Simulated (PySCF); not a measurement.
# Ways to converge the SCF of HgSe

The same problem is solved with other solver options, one edit a run.

Method: method and basis as typed in the scripts; program: PySCF 2.14.0.

5 further runs of the same task are left out: 5 that didn't finish.

## (1) The system as given

HgSe: 2 atoms, charge 0, spin multiplicity 1.

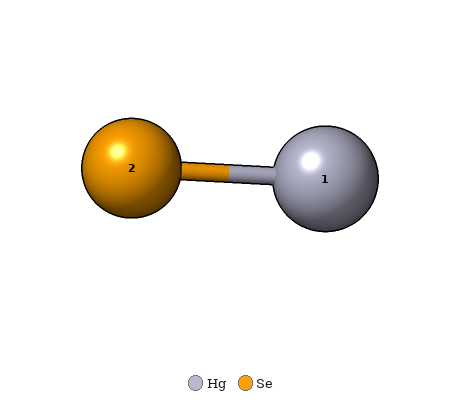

The starting geometry (mercury light grey, selenium orange); atoms are numbered from 1 in the order of the file.

## (2) The base run

Contents of input.py:

```python
from pyscf import gto, dft

mol = gto.M(
    atom='Hg 0 0 0; Se 0 0 2.084',
    basis='def2-svpd',
    ecp={'Hg': 'def2-svpd'},
    charge=0,
    spin=0,
    symmetry=True,
    verbose=4,
)
mf = dft.RKS(mol, xc='hcth407')
mf.kernel()
mf.mulliken_pop()
mf.dip_moment()
print('orbital energies (hartree):', mf.mo_energy[..., max(0, mol.nelec[1]-3):mol.nelec[0]+3].round(4))
```

Launch:

```sh
$ OMP_NUM_THREADS=1 python input.py
```

The log of this run is left out.

In short: E(SCF) = -2556.481998 Eh, 12 cycles, μ = 3.85 D.

The bond length is a typed value, not an optimised one.

## (3) DIIS space 20

Run 1 changes DIIS space: default → 20.

Changes to input.py since step 2:

```diff
@@ -12,2 +12,3 @@
 mf = dft.RKS(mol, xc='hcth407')
+mf.diis_space = 20
 mf.kernel()
```

Launch:

```sh
$ OMP_NUM_THREADS=1 python input.py
```

Log:

```text
PySCF version 2.14.0

[INPUT] verbose = 4
[INPUT] num. atoms = 2
[INPUT] num. electrons = 54
[INPUT] charge = 0
[INPUT] spin (= nelec alpha-beta = 2S) = 0
[INPUT] symmetry True subgroup None
[INPUT] Mole.unit = angstrom
[INPUT] Symbol           X                Y                Z      unit          X                Y                Z       unit  Magmom
[INPUT]  1 Hg     0.000000000000   0.000000000000   0.000000000000 AA    0.000000000000   0.000000000000   0.000000000000 Bohr   0.0
[INPUT]  2 Se     0.000000000000   0.000000000000   2.084000000000 AA    0.000000000000   0.000000000000   3.938189243594 Bohr   0.0

nuclear repulsion = 172.668187824184
point group symmetry = Coov
symmetry origin: [0.         0.         1.17454767]
symmetry axis x: [1. 0. 0.]
symmetry axis y: [0. 1. 0.]
symmetry axis z: [0. 0. 1.]
num. orbitals of irrep A1 = 28
num. orbitals of irrep E1x = 16
num. orbitals of irrep E1y = 16
num. orbitals of irrep E2x = 7
num. orbitals of irrep E2y = 7
num. orbitals of irrep E3x = 1
num. orbitals of irrep E3y = 1
number of shells = 28
number of NR pGTOs = 143
number of NR cGTOs = 76
basis = def2-svpd
ecp = {'Hg': 'def2-svpd'}

******** <class 'pyscf.dft.rks_symm.SymAdaptedRKS'> ********
method = SymAdaptedRKS
initial guess = minao
damping factor = 0
level_shift factor = 0
DIIS = <class 'pyscf.scf.diis.CDIIS'>
diis_start_cycle = 1
diis_space = 20
diis_damp = 0
SCF conv_tol = 1e-09
SCF conv_tol_grad = None
SCF max_cycles = 50
direct_scf = True
direct_scf_tol = 1e-13
XC library pyscf.dft.libxc version 7.0.0
    S. Lehtola, C. Steigemann, M. J.T. Oliveira, and M. A.L. Marques.,  SoftwareX 7, 1–5 (2018)
XC functionals = hcth407
    A. D. Boese and N. C. Handy.,  J. Chem. Phys. 114, 5497 (2001)
radial grids:
    Treutler-Ahlrichs [JCP 102, 346 (1995); DOI:10.1063/1.469408] (M4) radial grids

becke partition: Becke, JCP 88, 2547 (1988); DOI:10.1063/1.454033
pruning grids: <function nwchem_prune>
grids dens level: 3
symmetrized grids: True
atomic radii adjust function: <function treutler_atomic_radii_adjust>
small_rho_cutoff = 0
Freeze 0 electrons in irreps []
    54 free electrons in irreps A1 E1x E1y E2x E2y E3x E3y
Set gradient conv threshold to 3.16228e-05
Initial guess from minao.
tot grids = 44168
init E= -2544.31757770982
HOMO (E1y) = -0.669731347372777  LUMO (A1) = -0.649088862723758  gap/eV = 0.56171
cycle= 1 E= -2555.05065004959  delta_E= -10.7  |g|= 2.25  |ddm|= 16.5
HOMO (A1) = 0.0535907334936059  LUMO (E2y) = 0.0640944441459879  gap/eV = 0.28582
cycle= 2 E= -2526.02434067644  delta_E=   29  |g|= 6.82  |ddm|= 21.6
HOMO (E1y) = -0.304949550319586  LUMO (A1) = -0.298600712901987  gap/eV = 0.17276
cycle= 3 E= -2556.3365613424  delta_E= -30.3  |g|= 0.68  |ddm|= 20.6
HOMO (E1y) = -0.255071731080397  LUMO (A1) = -0.154367458106805  gap/eV = 2.74030
cycle= 4 E= -2556.30817245498  delta_E= 0.0284  |g|= 0.829  |ddm|= 2.28
HOMO (E1y) = -0.179003249718185  LUMO (A1) = -0.148827224710331  gap/eV = 0.82113
cycle= 5 E= -2556.47379944947  delta_E= -0.166  |g|= 0.17  |ddm|=  1.2
HOMO (E1y) = -0.209008380077744  LUMO (A1) = -0.171845265829219  gap/eV = 1.01126
cycle= 6 E= -2556.48097789191  delta_E= -0.00718  |g|= 0.0615  |ddm|= 0.364
HOMO (E1y) = -0.205321256798809  LUMO (A1) = -0.171345673506238  gap/eV = 0.92452
cycle= 7 E= -2556.48197228069  delta_E= -0.000994  |g|= 0.00803  |ddm|= 0.097
HOMO (E1y) = -0.204749902629073  LUMO (A1) = -0.170771443086153  gap/eV = 0.92460
cycle= 8 E= -2556.48199616082  delta_E= -2.39e-05  |g|= 0.00235  |ddm|= 0.0165
HOMO (E1y) = -0.204704458201749  LUMO (A1) = -0.17078674592382  gap/eV = 0.92295
cycle= 9 E= -2556.48199753107  delta_E= -1.37e-06  |g|= 0.00115  |ddm|= 0.00517
HOMO (E1y) = -0.204790317522612  LUMO (A1) = -0.170784608171985  gap/eV = 0.92534
cycle= 10 E= -2556.48199808285  delta_E= -5.52e-07  |g|= 0.000112  |ddm|= 0.00216
HOMO (E1y) = -0.204769417508904  LUMO (A1) = -0.170769648273691  gap/eV = 0.92518
cycle= 11 E= -2556.48199808751  delta_E= -4.66e-09  |g|= 2.8e-05  |ddm|= 0.000205
HOMO (E1y) = -0.204769722310731  LUMO (A1) = -0.170769599546318  gap/eV = 0.92519
cycle= 12 E= -2556.48199808758  delta_E= -7.55e-11  |g|= 2.25e-05  |ddm|= 2.04e-05
HOMO (E1y) = -0.204769842417427  LUMO (A1) = -0.170769306272831  gap/eV = 0.92520
Extra cycle  E= -2556.48199808757  delta_E= 1.36e-11  |g|= 1.93e-05  |ddm|= 1.91e-05
converged SCF energy = -2556.48199808757
 ** Mulliken pop  **
pop of  0 Hg 5s           0.13158
pop of  0 Hg 6s          -0.58464
pop of  0 Hg 7s           1.92895
pop of  0 Hg 8s           0.56244
pop of  0 Hg 9s           1.07871
pop of  0 Hg 10s          0.25423
pop of  0 Hg 5px          1.89044
pop of  0 Hg 5py          1.89044
pop of  0 Hg 5pz          1.88190
pop of  0 Hg 6px          0.12047
pop of  0 Hg 6py          0.12047
pop of  0 Hg 6pz          0.13131
pop of  0 Hg 7px          0.09443
pop of  0 Hg 7py          0.09443
pop of  0 Hg 7pz          0.00360
pop of  0 Hg 8px          0.09942
pop of  0 Hg 8py          0.09942
pop of  0 Hg 8pz          0.04024
pop of  0 Hg 5dxy         1.79114
pop of  0 Hg 5dyz         1.78449
pop of  0 Hg 5dz^2        1.69079
pop of  0 Hg 5dxz         1.78449
pop of  0 Hg 5dx2-y2      1.79114
pop of  0 Hg 6dxy         0.20729
pop of  0 Hg 6dyz         0.20691
pop of  0 Hg 6dz^2        0.18014
pop of  0 Hg 6dxz         0.20691
pop of  0 Hg 6dx2-y2      0.20729
pop of  0 Hg 5f-3         0.00000
pop of  0 Hg 5f-2         0.00001
pop of  0 Hg 5f-1         0.00283
pop of  0 Hg 5f+0         0.00247
pop of  0 Hg 5f+1         0.00283
pop of  0 Hg 5f+2         0.00001
pop of  0 Hg 5f+3         0.00000
pop of  1 Se 1s           1.99993
pop of  1 Se 2s           1.99961
pop of  1 Se 3s           1.99279
pop of  1 Se 4s           1.50746
pop of  1 Se 5s           0.40083
pop of  1 Se 6s           0.05450
pop of  1 Se 2px          1.99902
pop of  1 Se 2py          1.99902
pop of  1 Se 2pz          1.99863
pop of  1 Se 3px          1.99340
pop of  1 Se 3py          1.99340
pop of  1 Se 3pz          1.98952
pop of  1 Se 4px          0.79057
pop of  1 Se 4py          0.79057
pop of  1 Se 4pz          0.42799
pop of  1 Se 5px          0.92204
pop of  1 Se 5py          0.92204
pop of  1 Se 5pz          0.29094
pop of  1 Se 6px          0.08166
pop of  1 Se 6py          0.08166
pop of  1 Se 6pz          0.01858
pop of  1 Se 3dxy         1.64380
pop of  1 Se 3dyz         1.64126
pop of  1 Se 3dz^2        1.64106
pop of  1 Se 3dxz         1.64126
pop of  1 Se 3dx2-y2      1.64380
pop of  1 Se 4dxy         0.34169
pop of  1 Se 4dyz         0.34444
pop of  1 Se 4dz^2        0.34636
pop of  1 Se 4dxz         0.34444
pop of  1 Se 4dx2-y2      0.34169
pop of  1 Se 5dxy         0.01551
pop of  1 Se 5dyz         0.03201
pop of  1 Se 5dz^2        0.03451
pop of  1 Se 5dxz         0.03201
pop of  1 Se 5dx2-y2      0.01551
pop of  1 Se 6dxy         0.00056
pop of  1 Se 6dyz        -0.00339
pop of  1 Se 6dz^2       -0.00444
pop of  1 Se 6dxz        -0.00339
pop of  1 Se 6dx2-y2      0.00056
 ** Mulliken atomic charges  **
charge of    0Hg =      0.30340
charge of    1Se =     -0.30340
Dipole moment(X, Y, Z, Debye):  0.00000,  0.00000, -3.85245
orbital energies (hartree): [-0.3254 -0.2048 -0.2048 -0.1708 -0.0346 -0.0346]
```

Run time: 3.8 s. Hardware: 1 thread of Arm Neoverse V2, shared host.

This run: E(SCF) = -2556.481998 Eh (no change), 12 cycles, μ = 3.85 D.

## (4) Point-group symmetry off

Run 2 changes point-group symmetry: on → off.

Changes to input.py since step 2:

```diff
@@ -8,3 +8,2 @@
     spin=0,
-    symmetry=True,
     verbose=4,
```

Launch:

```sh
$ OMP_NUM_THREADS=1 python input.py
```

Log:

```text
PySCF version 2.14.0

[INPUT] verbose = 4
[INPUT] num. atoms = 2
[INPUT] num. electrons = 54
[INPUT] charge = 0
[INPUT] spin (= nelec alpha-beta = 2S) = 0
[INPUT] symmetry False subgroup None
[INPUT] Mole.unit = angstrom
[INPUT] Symbol           X                Y                Z      unit          X                Y                Z       unit  Magmom
[INPUT]  1 Hg     0.000000000000   0.000000000000   0.000000000000 AA    0.000000000000   0.000000000000   0.000000000000 Bohr   0.0
[INPUT]  2 Se     0.000000000000   0.000000000000   2.084000000000 AA    0.000000000000   0.000000000000   3.938189243594 Bohr   0.0

nuclear repulsion = 172.668187824184
number of shells = 28
number of NR pGTOs = 143
number of NR cGTOs = 76
basis = def2-svpd
ecp = {'Hg': 'def2-svpd'}

******** <class 'pyscf.dft.rks.RKS'> ********
method = RKS
initial guess = minao
damping factor = 0
level_shift factor = 0
DIIS = <class 'pyscf.scf.diis.CDIIS'>
diis_start_cycle = 1
diis_space = 8
diis_damp = 0
SCF conv_tol = 1e-09
SCF conv_tol_grad = None
SCF max_cycles = 50
direct_scf = True
direct_scf_tol = 1e-13
XC library pyscf.dft.libxc version 7.0.0
    S. Lehtola, C. Steigemann, M. J.T. Oliveira, and M. A.L. Marques.,  SoftwareX 7, 1–5 (2018)
XC functionals = hcth407
    A. D. Boese and N. C. Handy.,  J. Chem. Phys. 114, 5497 (2001)
radial grids:
    Treutler-Ahlrichs [JCP 102, 346 (1995); DOI:10.1063/1.469408] (M4) radial grids

becke partition: Becke, JCP 88, 2547 (1988); DOI:10.1063/1.454033
pruning grids: <function nwchem_prune>
grids dens level: 3
symmetrized grids: False
atomic radii adjust function: <function treutler_atomic_radii_adjust>
small_rho_cutoff = 0
Set gradient conv threshold to 3.16228e-05
Initial guess from minao.
tot grids = 44168
init E= -2544.31757770982
  HOMO = -0.669731347372719  LUMO = -0.649088862723931  gap/eV = 0.56171
cycle= 1 E= -2555.05064964224  delta_E= -10.7  |g|= 2.25  |ddm|= 16.5
  HOMO = 0.0535907677251667  LUMO = 0.0640941042070169  gap/eV = 0.28581
cycle= 2 E= -2526.0243408176  delta_E=   29  |g|= 6.82  |ddm|= 21.6
  HOMO = -0.304949515539613  LUMO = -0.298600626266877  gap/eV = 0.17276
cycle= 3 E= -2556.33656129086  delta_E= -30.3  |g|= 0.68  |ddm|= 20.6
  HOMO = -0.25507171069418  LUMO = -0.154367492910518  gap/eV = 2.74030
cycle= 4 E= -2556.30817237152  delta_E= 0.0284  |g|= 0.829  |ddm|= 2.28
  HOMO = -0.179003347179793  LUMO = -0.148827111790577  gap/eV = 0.82114
cycle= 5 E= -2556.47379976461  delta_E= -0.166  |g|= 0.17  |ddm|=  1.2
  HOMO = -0.209009010788989  LUMO = -0.171845486056896  gap/eV = 1.01127
cycle= 6 E= -2556.48097762978  delta_E= -0.00718  |g|= 0.0615  |ddm|= 0.364
  HOMO = -0.205321988014386  LUMO = -0.171345798275276  gap/eV = 0.92454
cycle= 7 E= -2556.48197231412  delta_E= -0.000995  |g|= 0.00802  |ddm|= 0.097
  HOMO = -0.204750497200814  LUMO = -0.170771455741523  gap/eV = 0.92462
cycle= 8 E= -2556.48199615127  delta_E= -2.38e-05  |g|= 0.00235  |ddm|= 0.0165
  HOMO = -0.204705024381979  LUMO = -0.170786777217845  gap/eV = 0.92296
cycle= 9 E= -2556.48199753819  delta_E= -1.39e-06  |g|= 0.00114  |ddm|= 0.00517
  HOMO = -0.204799043875193  LUMO = -0.170793302587758  gap/eV = 0.92534
cycle= 10 E= -2556.48199808026  delta_E= -5.42e-07  |g|= 0.000134  |ddm|= 0.00215
  HOMO = -0.204768523627521  LUMO = -0.170768437537626  gap/eV = 0.92519
cycle= 11 E= -2556.48199808759  delta_E= -7.33e-09  |g|= 1.1e-05  |ddm|= 0.000288
  HOMO = -0.204769450216233  LUMO = -0.170769344388823  gap/eV = 0.92519
cycle= 12 E= -2556.48199808763  delta_E= -3.82e-11  |g|= 8.94e-07  |ddm|= 2.1e-05
  HOMO = -0.20476965266196  LUMO = -0.170769352355943  gap/eV = 0.92520
Extra cycle  E= -2556.48199808762  delta_E= 6.37e-12  |g|= 2.56e-06  |ddm|= 6.19e-06
converged SCF energy = -2556.48199808762
 ** Mulliken pop  **
pop of  0 Hg 5s           0.13158
pop of  0 Hg 6s          -0.58464
pop of  0 Hg 7s           1.92895
pop of  0 Hg 8s           0.56244
pop of  0 Hg 9s           1.07871
pop of  0 Hg 10s          0.25423
pop of  0 Hg 5px          1.89044
pop of  0 Hg 5py          1.89044
pop of  0 Hg 5pz          1.88190
pop of  0 Hg 6px          0.12047
pop of  0 Hg 6py          0.12047
pop of  0 Hg 6pz          0.13131
pop of  0 Hg 7px          0.09443
pop of  0 Hg 7py          0.09443
pop of  0 Hg 7pz          0.00360
pop of  0 Hg 8px          0.09942
pop of  0 Hg 8py          0.09942
pop of  0 Hg 8pz          0.04024
pop of  0 Hg 5dxy         1.79114
pop of  0 Hg 5dyz         1.78449
pop of  0 Hg 5dz^2        1.69079
pop of  0 Hg 5dxz         1.78449
pop of  0 Hg 5dx2-y2      1.79114
pop of  0 Hg 6dxy         0.20729
pop of  0 Hg 6dyz         0.20691
pop of  0 Hg 6dz^2        0.18014
pop of  0 Hg 6dxz         0.20691
pop of  0 Hg 6dx2-y2      0.20729
pop of  0 Hg 5f-3         0.00000
pop of  0 Hg 5f-2         0.00001
pop of  0 Hg 5f-1         0.00283
pop of  0 Hg 5f+0         0.00247
pop of  0 Hg 5f+1         0.00283
pop of  0 Hg 5f+2         0.00001
pop of  0 Hg 5f+3         0.00000
pop of  1 Se 1s           1.99993
pop of  1 Se 2s           1.99961
pop of  1 Se 3s           1.99279
pop of  1 Se 4s           1.50746
pop of  1 Se 5s           0.40083
pop of  1 Se 6s           0.05450
pop of  1 Se 2px          1.99902
pop of  1 Se 2py          1.99902
pop of  1 Se 2pz          1.99863
pop of  1 Se 3px          1.99340
pop of  1 Se 3py          1.99340
pop of  1 Se 3pz          1.98952
pop of  1 Se 4px          0.79057
pop of  1 Se 4py          0.79057
pop of  1 Se 4pz          0.42799
pop of  1 Se 5px          0.92204
pop of  1 Se 5py          0.92204
pop of  1 Se 5pz          0.29094
pop of  1 Se 6px          0.08166
pop of  1 Se 6py          0.08166
pop of  1 Se 6pz          0.01858
pop of  1 Se 3dxy         1.64380
pop of  1 Se 3dyz         1.64126
pop of  1 Se 3dz^2        1.64106
pop of  1 Se 3dxz         1.64126
pop of  1 Se 3dx2-y2      1.64380
pop of  1 Se 4dxy         0.34169
pop of  1 Se 4dyz         0.34444
pop of  1 Se 4dz^2        0.34636
pop of  1 Se 4dxz         0.34444
pop of  1 Se 4dx2-y2      0.34169
pop of  1 Se 5dxy         0.01551
pop of  1 Se 5dyz         0.03201
pop of  1 Se 5dz^2        0.03451
pop of  1 Se 5dxz         0.03201
pop of  1 Se 5dx2-y2      0.01551
pop of  1 Se 6dxy         0.00056
pop of  1 Se 6dyz        -0.00339
pop of  1 Se 6dz^2       -0.00444
pop of  1 Se 6dxz        -0.00339
pop of  1 Se 6dx2-y2      0.00056
 ** Mulliken atomic charges  **
charge of    0Hg =      0.30340
charge of    1Se =     -0.30340
Dipole moment(X, Y, Z, Debye):  0.00000, -0.00000, -3.85237
orbital energies (hartree): [-0.3254 -0.2048 -0.2048 -0.1708 -0.0346 -0.0346]
```

Wall time 3.9 s (1 thread of Arm Neoverse V2, shared host).

Result: E(SCF) = -2556.481998 Eh (no change), 12 cycles, μ = 3.85 D.

[end of part 1 of 3]
